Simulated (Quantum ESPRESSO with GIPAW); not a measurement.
# 19F and 43Ca NMR of CaF2 (Fluorite), calculated

Wanted: NMR shieldings for each site of CaF2 (Fluorite).

**The experiment.** The 19F shift is -108 ppm against CFCl3, in “NMR parameters in alkali, alkaline earth and rare earth fluorides from first principle calculations” (2011; arXiv:1105.1645).

Method: DFT, PBEsol, plane-wave PAW (pslibrary 1.0.0 recipes), scalar-relativistic, GIPAW; a patched development version of the program, in Quantum ESPRESSO with GIPAW 8.0dev (patched build).

Report form: the programs' logs are mostly left out.

## Step 1: Starting point

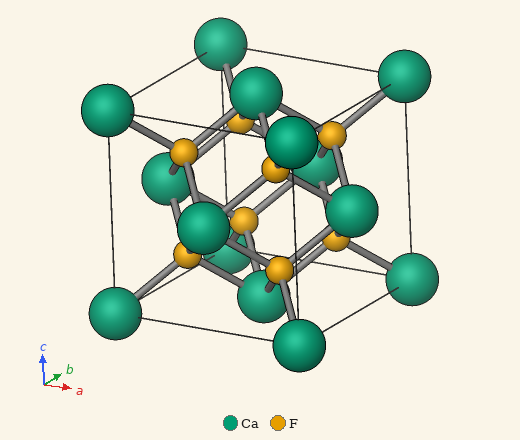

Start, viewed slightly off an axis; calcium teal, fluorine orange. This picture shows the conventional cell, with its axes. Some periodic images of atoms are drawn too.

The cell is an entry of the Crystallography Open Database.

## Step 2: Self-consistent run

First the ground state. The response equations take the occupied wavefunctions as exact, so conv_thr is set much tighter than for an energy. No empty states are asked for: the response is solved without them. The mesh has a spacing of 0.34 Å⁻¹ at most. The PAW files were made with ld1.x from the pslibrary 1.0.0 recipes, with GIPAW reconstruction switched on (the recipe of F slightly mended, as the packaged one fails to give a sound file).

File scf.in:

```
&control
  calculation = 'scf'
  prefix = 'x'
  outdir = './tmp/'
  pseudo_dir = './'
/
&system
  ibrav = 0
  nat = 3
  ntyp = 2
  ecutwfc = 55
  ecutrho = 330
  nbnd = 12
/
&electrons
  conv_thr = 1.0d-10
  mixing_beta = 0.7
  electron_maxstep = 100
/
ATOMIC_SPECIES
  Ca 40.078 Ca.pbesol-spn-kjpaw_psl.1.0.0-gipaw.UPF
  F 18.998 F.pbesol-n-kjpaw_psl.1.0.0-gipaw.UPF
CELL_PARAMETERS angstrom
  0.00000000 2.73100000 2.73100000
  2.73100000 0.00000000 2.73100000
  2.73100000 2.73100000 0.00000000
ATOMIC_POSITIONS crystal
  Ca 0.00000000 0.00000000 0.00000000
  F 0.75000000 0.75000000 0.75000000
  F 0.25000000 0.25000000 0.25000000
K_POINTS automatic
  6 6 6 0 0 0
```

Command:

```sh
$ mpirun -np 4 pw.x -nk 4 -in scf.in > scf.out
```

Wall time 7.9 s (4 MPI ranks of Arm Neoverse V1, shared host); peak memory 0.4 GiB; 31 s of CPU time.

It converged in 16 cycles to an estimated accuracy of 7e-11 Ry, on 16 irreducible k-points.

## Step 3: Magnetic response

A uniform field breaks periodicity, so gipaw.x applies it as a wave of small q and takes the limit. It solves for the first-order states, builds the induced current and gets the field at each nucleus by Biot–Savart; the PAW spheres add what the smooth waves miss near the nuclei. pawproj makes the reconstruction use the PAW data sets' own projectors.

File nmr.in:

```
&inputgipaw
  job = 'nmr'
  prefix = 'x'
  tmp_dir = './tmp/'
  restart_mode = 'from_scratch'
  verbosity = 'low'
  q_gipaw = 0.01
  spline_ps = .true.
  conv_threshold = 1.0d-11
  use_nmr_macroscopic_shape = .false.
  pawproj(1) = .true.
  pawproj(2) = .true.
/
```

Command:

```sh
$ mpirun -np 4 gipaw.x -in nmr.in > nmr.out
```

Wall time 55 s (4 MPI ranks); peak memory 0.27 GiB; 3.6 min of CPU time.

The f-sum rule is met to 0.0044 of 22.8 (0.02 %). Converged shieldings require that this miss be small, but a small miss does not prove them.

From the symmetric part of each tensor, with principal values σ11 ≤ σ22 ≤ σ33: σ_iso is their mean, the span is σ33 − σ11 and the skew 3(σ_iso − σ22)/span. (gipaw.x prints an anisotropy in another convention.)

```csv
site,atom no.,atoms in cell,σ_iso (ppm),span (ppm),skew
Ca,1,1,1126,0,-
F,2,2,203.5,0.0,-
```

The macroscopic shape term is switched off. For a spherical sample the valence susceptibility of this run would add about 8 ppm to every site, a rough estimate, since the susceptibility converges slowly and lacks part of the PAW terms. Differences within the crystal don't depend on it, but shieldings of different compounds can't be compared to better than a few ppm without it.

Ca and F sit on cubic site symmetry, where the tensor must be isotropic.

## Step 4: NMR parameters by site

Covalently bonded atoms count as neighbours within 1.18 times the sum of their radii. Otherwise a cation's neighbours lie within 1.2 times its shortest bond (1.3 for large cations, each anion's radius taken off where they differ), and an anion's are the cations that count it.

```csv
site,atom no.,atoms in cell,surroundings,bonds (Å),σ_iso (ppm)
Ca,1,1,CaF8,2.365,1126
F,2,2,bound to Ca4,2.365,203.5
```

## Step 5: Comparison with the measured values

Without a fitted line the measured shift still tests the calculation: for an exact theory σ + δ is one number for all compounds of a nucleus, up to the shape term, which is left out of σ and differs by some ppm between compounds.

```csv
"nucleus, site",σ_iso (ppm),measured δ (ppm),σ + δ (ppm),"σ + δ of other compounds, same level"
"19F, F",203.5,-108,95.5,ScF3 48.2
```

## Step 6: What came out

```
19F shielding without shape term  : 203.5 ppm
43Ca shielding without shape term : 1126 ppm
```

**Reading.** 19F has one site (bound to Ca4), with isotropic shielding 203.5 ppm (shape term left out). A shift needs a reference, δ = σ_ref − σ, fixed on measured compounds; for 19F of this kind at this level too few were at hand, or they scattered too widely about a line, so none is given. For 19F, σ + δ is 95.5 ppm here and 48.2 ppm in ScF3: with that reference and slope one the shift would be off by -47.4 ppm. No sound run at another cutoff or mesh is at hand, so convergence rests on the f-sum rule and on experience with these files. Semilocal functionals place the empty 3d states of Ca too low, which is known to deshield neighbouring F too much. This build of gipaw.x prints that it is not audited and that its numbers are no references by themselves. It also reports spline_ps as false although the input sets it; why was not traced.

[Logs are printed without paths, hosts, clocks, repeated set-up lines and the standing remarks that a program may print on its own settings, such as how far it seeks lower states.]

[Hosts, paths, dates, database ids (printed as entryN), source tags and the programs' standing remarks are cut or masked in the printed files.]

[Where no reference line passes its bar on scatter, no shift is given, so a measured shift of this compound may stand uncompared.]
